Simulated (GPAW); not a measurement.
# GaP: plasmons and their dispersion

Wanted: the plasmon energy of GaP and how it moves with q.

Program: GPAW 26.7.0. Level of theory: DFT, LDA, plane-wave PAW (GPAW data sets), scalar-relativistic, RPA, finite momentum transfer. Results are calculated unless marked as measured.

## (1) The structure

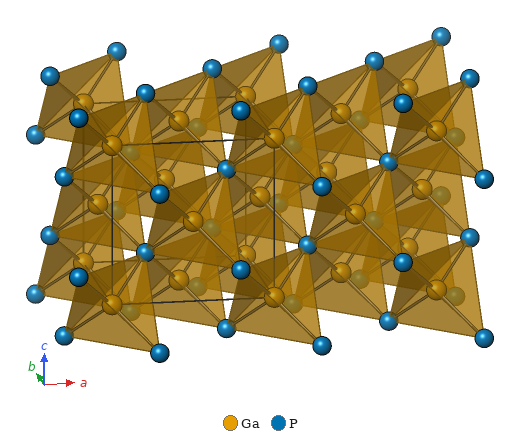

Start, viewed slightly off an axis; gallium orange, phosphorus blue. 2×1×1 cells are drawn. This picture shows the conventional cell, with its axes. Some periodic images of atoms are drawn too.

Coordinates:

```cif
data_structure
_symmetry_space_group_name_H-M 'P 1'
_symmetry_Int_Tables_number 1
_cell_length_a 3.8541
_cell_length_b 3.8541
_cell_length_c 3.8541
_cell_angle_alpha 60.000
_cell_angle_beta 60.000
_cell_angle_gamma 60.000
_cell_volume 40.48
loop_
_atom_site_label
_atom_site_type_symbol
_atom_site_fract_x
_atom_site_fract_y
_atom_site_fract_z
_atom_site_occupancy
Ga1 Ga 0.00000 0.00000 0.00000 1
P2 P 0.75000 0.75000 0.75000 1
```

## (2) Ground state

First the ground state: is it a metal or has it a gap?

This step: DFT, LDA, plane-wave PAW (GPAW data sets), scalar-relativistic, ground state (GPAW 26.7.0).

File gs.py:

```python
from ase import Atoms
from ase.dft.bandgap import bandgap
from gpaw import GPAW, PW, FermiDirac

atoms = Atoms(['Ga', 'P'],
              cell=[[0.000000000000, 2.725250000000, 2.725250000000],
                    [2.725250000000, 0.000000000000, 2.725250000000],
                    [2.725250000000, 2.725250000000, 0.000000000000]],
              scaled_positions=[[0.000000000000, 0.000000000000, 0.000000000000],
                                [0.750000000000, 0.750000000000, 0.750000000000]],
              pbc=[True, True, True])
atoms.calc = GPAW(mode=PW(500), xc='LDA', kpts={'size': (7, 7, 7), 'gamma': True},
                  occupations=FermiDirac(0.05), maxiter=150, txt='gs.txt')
print('energy (eV)', atoms.get_potential_energy())
print('Fermi level (eV)', atoms.calc.get_fermi_level())
print('valence electrons', atoms.calc.get_number_of_electrons())
print('gap (eV)', bandgap(atoms.calc, output=None)[0])
print('direct gap (eV)', bandgap(atoms.calc, direct=True, output=None)[0])
atoms.calc.write('gs.gpw')
```

Started as:

```bash
> OMP_NUM_THREADS=1 python gs.py
```

Numbers of over 12 decimals in the logs are rounded to 6 here.

The log of the run:

```text
__  _  _
 | _ |_)|_||  |
 |__||  | ||/\| - 26.7.0

Versions:
  Python: 3.12.14
  ASE:    3.29.0
  Numpy:  2.5.5
  Scipy:  1.18.1
  Libxc:  7.0.0

Input parameters:
  mode=PW(ecut=500.0),
  kpts=MonkhorstPack(size=(7, 7, 7), gamma=True),
  maxiter=150,
  occupations=Occupations(name='fermi-dirac', width=0.05, fixmagmom=False),
  xc=XC(name='LDA')

Diagonalizing LCAO Hamiltonian
Converting LCAO to pw mode

[...]
|          6 |         8.546 |     0.000 |
|          7 |         8.546 |     0.000 |

Gap: 1.461 eV
Transition (v -> c):
  (s=0, k=0, n=3, [0.00, 0.00, 0.00]) -> (s=0, k=16, n=4, [0.43, 0.43, 0.00])
Direct/indirect transitions are different
Direct gap: 1.686 eV
Transition at: (s=0, k=0, n=3, [0.00, 0.00, 0.00])

--- standard output ---
energy (eV) -10.356880
Fermi level (eV) 5.424220
valence electrons 8.0
gap (eV) 1.460947
direct gap (eV) 1.686403
[key lines of the parts left out:]
Converged in 8 steps
Free energy:     -10.356880
dipole moment: (-10.875688, -10.875688, -10.875688)  # |e|*Ang
```

Elapsed: 3.6 s, on 1 thread of Arm Neoverse V1, shared host; peak memory 0.12 GiB.

This step gave:

* energy: -10.36 eV
* Fermi energy: 5.424 eV
* gap on the k-mesh: 1.461 eV
* direct gap on the mesh: 1.686 eV
* electrons: 8

There is a gap, 1.46 eV on this mesh (points off the mesh can give less).

## (3) Bands for the response

The response needs many more empty bands than the density does.

This step: DFT, LDA, plane-wave PAW (GPAW data sets), scalar-relativistic, bands at fixed density (GPAW 26.7.0).

File nscf.py:

```python
from ase.dft.bandgap import bandgap
from gpaw import GPAW, FermiDirac

calc = GPAW('gs.gpw').fixed_density(kpts={'size': (16, 16, 16), 'gamma': True}, nbands=32, convergence={'bands': 26},
                                    occupations=FermiDirac(0.001), txt='nscf.txt')
print('gap (eV)', bandgap(calc, output=None)[0])
print('direct gap (eV)', bandgap(calc, direct=True, output=None)[0])
print('top band over the Fermi level (eV)', min(calc.get_eigenvalues(kpt=k)[25] for k in range(len(calc.get_ibz_k_points()))) - calc.get_fermi_level())
calc.write('full.gpw', mode='all')
```

Started as:

```bash
> OMP_NUM_THREADS=1 python nscf.py
```

The log of the run:

```text
Diagonalizing LCAO Hamiltonian
Converting LCAO to pw mode
convergence criteria:
- Maximum integral of absolute [eigenst]ate change: 4e-08 eV^2 / valence electron
maximum number of iterations: 150

SCF iterations
|iter     |      energy | eigst |  dens |
|iter:   1||             | +3.43 |       |
|iter:   2||             | +1.63 |       |
|iter:   3||             | -0.68 |       |
|iter:   4||             | -2.23 |       |
|iter:   5||             | -3.96 |       |
|iter:   6||             | -5.34 |       |
|iter:   7||             | -6.81 |       |
|iter:   8||             | -7.67c|       |
SCF steps: 8
  __  _  _
 | _ |_)|_||  |
 |__||  | ||/\| - 26.7.0

Versions:
  Python: 3.12.14
  ASE:    3.29.0
  Numpy:  2.5.5
  Scipy:  1.18.1
  Libxc:  7.0.0

Input parameters:
  mode=PW(ecut=500.0),
  convergence={'bands': 26},
  gpts=array([20, 20, 20]),
  kpts=MonkhorstPack(size=(16, 16, 16), gamma=True),
  maxiter=150,
  nbands=32,
  occupations=Occupations(name='fermi-dirac', width=0.001, fixmagmom=False),
  parallel={},
  xc=XC(name='LDA')

--- standard output ---
gap (eV) 1.462266
direct gap (eV) 1.686403
top band over the Fermi level (eV) 27.683574
```

Run time: 53 s. Hardware: 1 thread; peak memory 0.24 GiB.

Read-outs, printed or worked out from the files:

```
gap on the k-mesh : 1.462 eV
```

## (4) Loss at finite momentum

At finite momentum transfer the loss function −Im 1/ε shows plasmons and single-particle transitions.

This step: DFT, LDA, plane-wave PAW (GPAW data sets), scalar-relativistic, RPA, finite momentum transfer (GPAW 26.7.0).

File eels.py:

```python
import numpy as np
from gpaw.response.df import DielectricFunction

df = DielectricFunction('full.gpw', frequencies={'type': 'nonlinear', 'domega0': 0.03, 'omega2': 8},
                        ecut=50,
                        eta=0.1,
                        nbands=26,
                        txt='df.txt')
for i, q_c in enumerate([[0.0000000000, 0.0625000000, 0.0000000000], [0.0000000000, 0.1250000000, 0.0000000000], [0.0000000000, 0.1875000000, 0.0000000000], [0.0000000000, 0.3750000000, 0.0000000000], [0.0000000000, 0.5000000000, 0.0000000000]]):
    df.get_eels_spectrum(xc='RPA', q_c=np.array(q_c), filename=f'eels_{i}.csv')
```

Started as:

```bash
> OMP_NUM_THREADS=1 python eels.py
```

The log of the run:

```text
Using integrator: PointIntegrator
NonLinearFrequencyDescriptor(from 0.000 to 44.848 eV, 451 points)
Nonperiodic BCs:  [False False False]
Using integrator: PointIntegrator
NonLinearFrequencyDescriptor(from 0.000 to 44.848 eV, 451 points)
Nonperiodic BCs:  [False False False]

Calculating chi0 body with:
    Ground state adapter containing:
    Number of spins: 1
    Number of kpoints: 4096
    Number of irreducible kpoints: 145
    Number of completely occupied states: 4
    Number of partially occupied states: 4

    Linear response parametrization:
    q_c: [0.0, 0.0625, 0.0]
    Number of frequency points: 451
    Planewave cutoff: 50.0
    Number of bands: 26
    Number of planewaves: 27
    Broadening (eta): 0.1

Integrating chi0 body.

Symmetries of q_c:
    Direct symmetries (Uq -> q): 6
    Indirect symmetries (TUq -> q): 0
In total 6 allowed symmetries.

816 groups of equivalent kpoints. 80.078125% reduction.

Integral kind: spectral function
```

Wall time 60 s (1 thread); peak memory 0.23 GiB.

This step gave:

| Item | Value |
| --- | --- |
| centre of weight of the strongest loss peak in the window | 17.39 eV |

The loss function −Im 1/ε(q,E) has structure finer than the step of the table below, so its rows give means over 2.5 eV, whole bins alone (the curve runs from 0 to 27.6 eV). Peaks (eV: height): q = 0.12 Å⁻¹ 17.83: 3.42; q = 0.25 Å⁻¹ 17.61: 3.65; q = 0.37 Å⁻¹ 18.05: 3.66; q = 0.75 Å⁻¹ 18.97: 2.79; q = 1.00 Å⁻¹ 21.48: 2.41.

The momentum lies along (0.58, -0.58, 0.58); shown as far as the bands summed reach, 28 eV. Table of loss function −Im 1/ε(q,E) by energy loss; means over each step:

```
energy loss (eV)  q = 0.12 Å⁻¹  q = 0.25 Å⁻¹  q = 0.37 Å⁻¹  q = 0.75 Å⁻¹  q = 1.00 Å⁻¹
             2.5        0.0175        0.0124       0.00899       0.00615       0.00536
             5.0        0.0638        0.0641        0.0585        0.0396        0.0399
             7.5         0.149         0.141         0.131         0.109        0.0971
            10.0         0.294         0.291         0.284         0.221         0.188
            12.5         0.619         0.589         0.554         0.431         0.335
            15.0          2.00          1.81          1.54         0.868         0.588
            17.5          3.29          3.26          3.13          1.80          1.13
            20.0          1.69          1.79          1.98          2.57          1.78
            22.5         0.493         0.537         0.620          1.30          2.05
            25.0         0.229         0.249         0.276         0.419         0.750
```

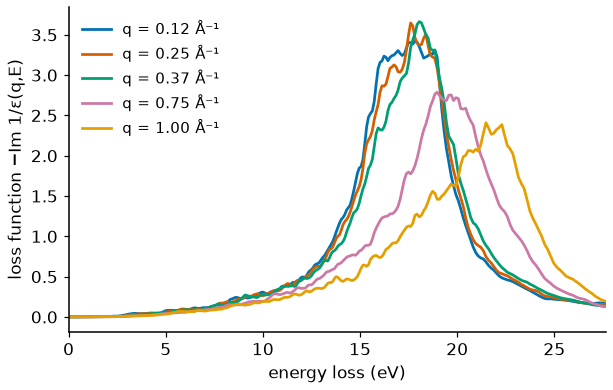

Loss function −Im 1/ε(q,E) against energy loss.

## (5) Results

| Item | Value |
| --- | --- |
| centre of weight of the strongest loss peak in the window (loss at finite momentum, q = 0.12 per Å) | 17.4 eV |

**Reading.** At q = 0.12 Å⁻¹ the loss function has distinct maxima near 17.9 eV. Loss at finite momentum: the centre of weight of the main loss peak, taken over the points above half height, moves from 17.4 eV at q = 0.12 Å⁻¹ to 21.3 eV at 1.00 Å⁻¹. Heights and fine structure depend on the k-mesh and the broadening typed. The window ends at 28 eV, and stronger loss can lie above it. Excitons are missing, and the LDA gap sets the onset of loss too low as a rule.

[Machine, clock and banner lines and Python warnings are left out of the logs.]

[Logs are printed without paths, hosts, clocks, repeated set-up lines and the standing remarks that a program may print on its own settings, such as how far it seeks lower states.]

[Hosts, paths, dates, database ids (printed as entryN), source tags and the programs' standing remarks are cut or masked in the printed files.]
